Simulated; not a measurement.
## AlPO4 (P3_121): the host for defect calculations

Aim: the runs on the perfect crystal AlPO4 (P3_121) that a defect calculation needs first.

Program: an electronic-structure code. Level of theory: plane-wave PAW DFT, LDA; single point of the host's primitive cell on a dense mesh, in the first sound run; inputs show where later runs differ. Results are calculated unless marked as measured.

## Step 1: Starting point

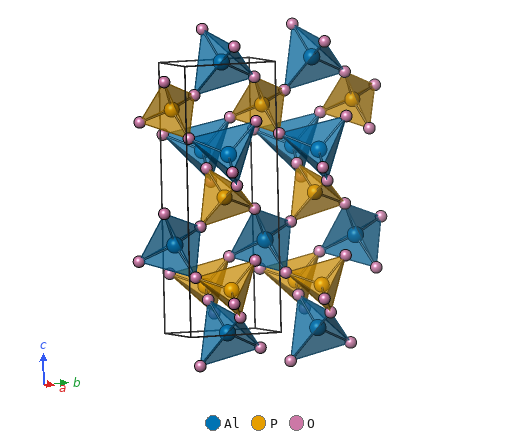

The starting structure, seen slightly off an axis (aluminium blue, phosphorus orange, oxygen pink). 1×2×1 cells are drawn. Some periodic images of atoms are drawn too.

## Step 2: Primitive cell on a dense mesh

A dense mesh gives the host's converged energy, against which the supercell's sampling is tested.

dense/input.yaml reads:

```yaml
crystal:
  lattice:
    - [4.8855066496, 2.85e-08, 0.0]
    - [-2.4427533495, 4.2309728546, 0.0]
    - [0.0, 0.0, 10.8476366145]
  atoms:
    - { symbol: Al, position: [0.4614572625, 0.0, 0.3333333333] }
    - { symbol: Al, position: [0.0, 0.4614572625, 0.6666666667] }
    - { symbol: Al, position: [0.5385427375, 0.5385427375, 0.0] }
    - { symbol: P, position: [0.4605629461, 0.0, 0.8333333333] }
    - { symbol: P, position: [0.0, 0.4605629461, 0.1666666667] }
    - { symbol: P, position: [0.5394370539, 0.5394370539, 0.5] }
    - { symbol: O, position: [0.2663205625, 0.4109556809, 0.1197085146] }
    - { symbol: O, position: [0.5890443191, 0.8553648816, 0.4530418479] }
    - { symbol: O, position: [0.1446351184, 0.7336794375, 0.7863751813] }
    - { symbol: O, position: [0.8553648816, 0.5890443191, 0.5469581521] }
    - { symbol: O, position: [0.7336794375, 0.1446351184, 0.2136248187] }
    - { symbol: O, position: [0.4109556809, 0.2663205625, 0.8802914854] }
    - { symbol: O, position: [0.4149921099, 0.3010531199, 0.3942738334] }
    - { symbol: O, position: [0.6989468801, 0.11393899, 0.7276071667] }
    - { symbol: O, position: [0.88606101, 0.5850078901, 0.0609405] }
    - { symbol: O, position: [0.11393899, 0.6989468801, 0.2723928333] }
    - { symbol: O, position: [0.5850078901, 0.88606101, 0.9390595] }
    - { symbol: O, position: [0.3010531199, 0.4149921099, 0.6057261666] }
basis:
  ecutwfc: 420
  xc_grid: 2
hamiltonian:
  xc: lda
kpoints:
  mp_grid: { grid: [7, 7, 3] }
scf:
  occupations: { method: fermi_dirac, width: 0.01 }
  max_iter: 80
```

Started as:

```
$ dft run input.yaml --threads 4 --pin off --max-ram 15073MiB --backend cpu --events-out ev --progress --plain --runs-dir out
```

Numbers of over 12 decimals in the logs are rounded to 6 here.

What it wrote:

```text
Engine: dft, aarch64-unknown-linux-gnu
Pseudopotentials: kind: paw
Pseudopotential: Al, paw, valence charge 3, recommended cutoff 420 eV (normal), Al.paw
Pseudopotential: P, paw, valence charge 5, recommended cutoff 420 eV (normal), P.paw
Pseudopotential: O, paw, valence charge 6, recommended cutoff 420 eV (normal), O.paw
Functional definition: SPW92
  exchange = slater_x
  correlation = pw_c
Crystal: 18 atoms, lattice volume = 224.225 Å³
Basis set: ecut = 420 eV, 4375 PW (Γ), exchange–correlation on 72×72×150 points (8 copies of the dense FFT grid, shifted against one another)
Bands: 66, of which v1, the nominal top of the filled ones, is band 48 counted from 1 (47 counted from 0)
Symmetry: 6 space group operations
Space group: P3121 (ITA 152), of the structure as read, at distance tolerance 6.1e-5 Å
k-points: 20 of 147 (time reversal used)
Non-local potential: Al, projectors of the file, l = 0: 2, l = 1: 2, l = 2: 1
Non-local potential: P, projectors of the file, l = 0: 2, l = 1: 2, l = 2: 2
Non-local potential: O, projectors of the file, l = 0: 2, l = 1: 2, l = 2: 1
PAW form: soft (Blöchl's): semilocal exchange-correlation on the pseudo side does not see the compensation charge
PAW frozen core: Al, regenerated for the run's functional, and the local potential with it (the file was generated under x = pbe(κ = 0.804, μ = 0.219515), c = pbe(β = 0.066725))
PAW frozen core: P, regenerated for the run's functional, and the local potential with it (the file was generated under x = pbe(κ = 0.804, μ = 0.219515), c = pbe(β = 0.066725))
PAW frozen core: O, regenerated for the run's functional, and the local potential with it (the file was generated under x = pbe(κ = 0.804, μ = 0.219515), c = pbe(β = 0.066725))
PAW one-centre angular grid: Al, 110 points (default); XC on 64 Gauss nodes
PAW one-centre angular grid: P, 110 points (default); XC on 64 Gauss nodes
PAW one-centre angular grid: O, 110 points (default); XC on 64 Gauss nodes
Initial density: superposition of atomic densities (neutral atoms: chi_scale 0, normalization atom), corrected by the library's trained network
Initial wavefunctions: pseudopotential atomic-orbital guess
Functional: x = slater, c = lda
SCF iter   1: F=—  HF=-10397.995404 eV  |F-HF|=—  |Δ(HF+E_count)|=         —  Δρ=1.34e-2  dr2=3.64e-1  ethr=1.77e-3  ⟨swp⟩=8.2  Hψ=7155  notcnv=0  defer=136
preconditioner: auto → Resta (q_TF=auto, 2.369 Å⁻¹)  ε∞=3.1  [insulator: Δε(μ)=5.630 eV  Ē_g=16.644 eV  σ=0.010 eV  W_gap=1.00  n_scr=50 (ndim 8)  ℏωp=24.3 eV  f_vac=0.106  D(μ)=0.00/eV (n_scr^D=0)  ε∞_Penn≈3.1]
SCF iter   2: F=—  HF=-10397.890417 eV  |F-HF|=—  |Δ(HF+E_count)|=   1.05e-1  Δρ=3.61e-3  dr2=1.57e-2  ethr=3.79e-4  ⟨swp⟩=3.0  Hψ=2502  notcnv=0  defer=210
SCF iter   3: F=—  HF=-10397.886611 eV  |F-HF|=—  |Δ(HF+E_count)|=   3.81e-3  Δρ=1.70e-3  dr2=4.90e-3  ethr=1.64e-5  ⟨swp⟩=3.6  Hψ=2121  notcnv=0  defer=30
automatic band count: iteration 3 solves 57 bands in place of 66: the levels show a gap, and the empty bands left out lie too high to hold charge; the band table lists the bands solved (type scf.n_extra_bands for more)
SCF iter   4: F=—  HF=-10397.885310 eV  |F-HF|=—  |Δ(HF+E_count)|=   1.30e-3  Δρ=2.14e-4  dr2=9.47e-5  ethr=5.10e-6  ⟨swp⟩=4.1  Hψ=2129  notcnv=0  defer=30
SCF iter   5: F=—  HF=-10397.885088 eV  |F-HF|=—  |Δ(HF+E_count)|=   2.21e-4  Δρ=9.73e-5  dr2=1.81e-5  ethr=9.87e-8  ⟨swp⟩=2.1  Hψ=1770  notcnv=0  defer=30
SCF iter   6: F=—  HF=-10397.885091 eV  |F-HF|=—  |Δ(HF+E_count)|=   2.28e-6  Δρ=6.09e-5  dr2=6.36e-6  ethr=1.88e-8  ⟨swp⟩=2.5  Hψ=2159  notcnv=0  defer=30
SCF iter   7: F=-10397.885090 eV  HF=-10397.885090 eV  |F-HF|=2.84e-8  |Δ(HF+E_count)|=   9.32e-7  Δρ=9.61e-6  dr2=1.96e-7  ethr=2.34e-10  ⟨swp⟩=2.9  Hψ=3866  notcnv=0
SCF 1 converged in 7 iterations: F = -10397.885090 eV  dr2 = 1.96e-7
  greatest PAW one-centre occupation: 0.860 electrons in one spin orbital (limit 2), on the O atom at site 11 (counted from 0), in its partial waves of l = 0
SCF converged after 7 iterations
Free energy (F): -10397.885090 eV
Harris-Foulkes:  -10397.885090 eV  (|F-HF|=2.84e-8)
Internal energy: -10397.885090 eV  (E = F + TS)
E sigma→0 (E₀):  -10397.885090 eV
Fermi energy:    5.137888 eV
--- Per-component energies (eV) ---
  E_band       = -448.061987
  E_kinetic    = 2444.285746
  E_local      = -6039.441158  (includes V_loc(G=0)·N_el)
  E_nonlocal   = 729.791960
  E_hartree    = 2155.477713
  E_xc         = -1179.663715
  E_vxc        = -1399.964724  (∫ρ·V_xc dr)
  E_paw        = -4728.956712  (= ΣΔE_a)
  E_vpaw       = -493.725702  (= ΣTr[D̂ρ^β])
  E_aug_tail   = 0.031055  (compensation charges beyond the density's cutoff)
  E_ewald      = -3781.092241
  E_core_change = 1.682262  (= ΣΔE_core)
  E_smearing   = -0.000000  (= −TS)
  E_closure    = 0.000000  (closes the sum)
  Σ components = -10397.885090   (vs F -10397.885090, Δ=0.00e0)
```

The job ended after 5.3 s (4 threads of Arm Neoverse V2, shared host; peak memory 0.67 GiB; 20 s of CPU time).

## Step 3: Self-consistent run

This step: plane-wave PAW DFT, LDA; single point of the defect-free supercell, a test of its k-points.

System of this step: AlPO4 (P3_121). The cell holds 216 atoms: 36 Al, 36 P and 144 O. Cell: a = 14.657 Å, b = 16.924 Å, c = 10.848 Å, α = 90.0°, β = 90.0°, γ = 90.0°.

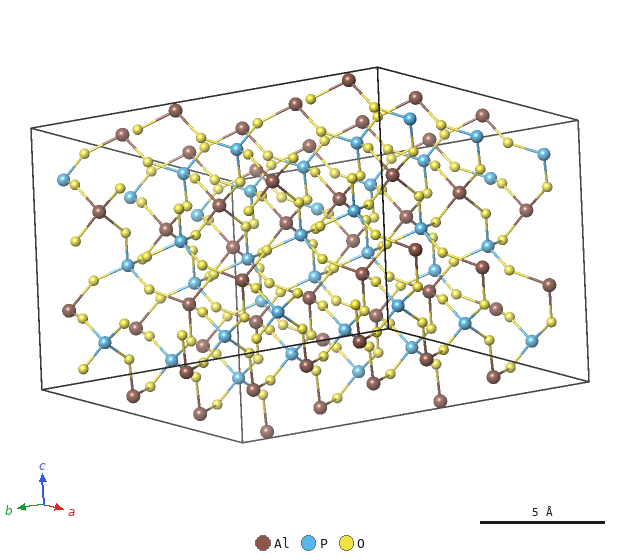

The cell of this step (aluminium brown, phosphorus blue, oxygen yellow). Some periodic images of atoms are drawn too.

pristine.sampling/input.yaml reads:

```yaml
crystal:
  lattice:
    - [14.6565199487, 8.56e-08, 0.0]
    - [-9.89e-08, 16.9238914756, 0.0]
    - [0.0, 0.0, 10.8476366145]
  atoms:
    - { symbol: Al, position: [0.1538190875, 0.0, 0.3333333333] }
    - { symbol: Al, position: [0.3204857542, 0.25, 0.3333333333] }
    - { symbol: Al, position: [0.0897571229, 0.3653643156, 0.6666666667] }
    - { symbol: Al, position: [0.2564237896, 0.1153643156, 0.6666666667] }
    - { symbol: Al, position: [0.0897571229, 0.1346356844, 0.0] }
    - { symbol: Al, position: [0.2564237896, 0.3846356844, 0.0] }
    - { symbol: P, position: [0.153520982, 0.0, 0.8333333333] }
    - { symbol: P, position: [0.3201876487, 0.25, 0.8333333333] }
    - { symbol: P, position: [0.0899061757, 0.3651407365, 0.1666666667] }
    - { symbol: P, position: [0.2565728423, 0.1151407365, 0.1666666667] }
    - { symbol: P, position: [0.0899061757, 0.1348592635, 0.5] }
    - { symbol: P, position: [0.2565728423, 0.3848592635, 0.5] }
    - { symbol: O, position: [0.0202809073, 0.1027389202, 0.1197085146] }
    - { symbol: O, position: [0.186947574, 0.3527389202, 0.1197085146] }
    - { symbol: O, position: [0.0537872928, 0.2138412204, 0.4530418479] }
    - { symbol: O, position: [0.2204539594, 0.4638412204, 0.4530418479] }
    - { symbol: O, position: [0.0925984666, 0.4334198594, 0.7863751813] }
    - { symbol: O, position: [0.2592651332, 0.1834198594, 0.7863751813] }
    - { symbol: O, position: [0.0202809073, 0.3972610798, 0.5469581521] }
    - { symbol: O, position: [0.186947574, 0.1472610798, 0.5469581521] }
    - { symbol: O, position: [0.0537872928, 0.2861587796, 0.2136248187] }
    - { symbol: O, position: [0.2204539594, 0.0361587796, 0.2136248187] }
    - { symbol: O, position: [0.0925984666, 0.0665801406, 0.8802914854] }
    - { symbol: O, position: [0.2592651332, 0.3165801406, 0.8802914854] }
    - { symbol: O, position: [0.0881551833, 0.07526328, 0.3942738334] }
    - { symbol: O, position: [0.25482185, 0.32526328, 0.3942738334] }
    - { symbol: O, position: [0.047325795, 0.2784847475, 0.7276071667] }
    - { symbol: O, position: [0.2139924617, 0.0284847475, 0.7276071667] }
    - { symbol: O, position: [0.0311856883, 0.3962519725, 0.0609405] }
    - { symbol: O, position: [0.197852355, 0.1462519725, 0.0609405] }
[... 180 atom lines left out ...]
    - { symbol: O, position: [0.75482185, 0.92473672, 0.2723928333] }
    - { symbol: O, position: [0.9214885167, 0.67473672, 0.2723928333] }
    - { symbol: O, position: [0.7139924617, 0.7215152525, 0.9390595] }
    - { symbol: O, position: [0.8806591284, 0.9715152525, 0.9390595] }
    - { symbol: O, position: [0.697852355, 0.6037480275, 0.6057261666] }
    - { symbol: O, position: [0.8645190217, 0.8537480275, 0.6057261666] }
basis:
  ecutwfc: 420
  xc_grid: 2
hamiltonian:
  xc: lda
kpoints:
  mp_grid: { grid: [1, 1, 1] }
scf:
  occupations: { method: fermi_dirac, width: 0.01 }
  max_iter: 80
```

What it wrote:

```text
[...]
Crystal: 216 atoms, lattice volume = 2690.706 Å³
Basis set: ecut = 420 eV, 52641 PW (Γ), exchange–correlation on 200×240×150 points (8 copies of the dense FFT grid, shifted against one another)
Bands: 792, of which v1, the nominal top of the filled ones, is band 576 counted from 1 (575 counted from 0)
Symmetry: 24 space group operations
[...]
k-points: 1
[...]
SCF iter   1: F=—  HF=-124775.966313 eV  |F-HF|=—  |Δ(HF+E_count)|=         —  Δρ=1.33e-2  dr2=4.33e0  ethr=1.77e-3  ⟨swp⟩=6.0  Hψ=3828  notcnv=0  defer=188
[...]
SCF iter   8: F=-124774.640454 eV  HF=-124774.640454 eV  |F-HF|=7.10e-9  |Δ(HF+E_count)|=   5.42e-7  Δρ=1.30e-6  dr2=3.61e-8  ethr=8.68e-11  ⟨swp⟩=3.0  Hψ=1593  notcnv=0
SCF 1 converged in 8 iterations: F = -124774.640454 eV  dr2 = 3.61e-8
[...]
SCF converged after 8 iterations
Free energy (F): -124774.640454 eV
[...]
Internal energy: -124774.640454 eV  (E = F + TS)
E sigma→0 (E₀):  -124774.640454 eV
Fermi energy:    5.133365 eV
[...]
```

Elapsed: 45 s, on 4 threads; peak memory 4.4 GiB.

Numbers from this step:

```yaml
energy_over_dense_mesh: -8.97e-5 eV/atom
```

(Part 1 of 3 ends here.)

[Logs are printed without paths, hosts, clocks, repeated set-up lines and the standing remarks that a program may print on its own settings, such as how far it seeks lower states.]

[Hosts, paths, dates, database ids (printed as entryN), source tags and the programs' standing remarks are cut or masked in the printed files.]

[Runs of the host that timed out are not shown.]

[For some hosts the program warned that the k-mesh of the response run may be too coarse for force constants and the static dielectric constant; such warnings are not always shown.]
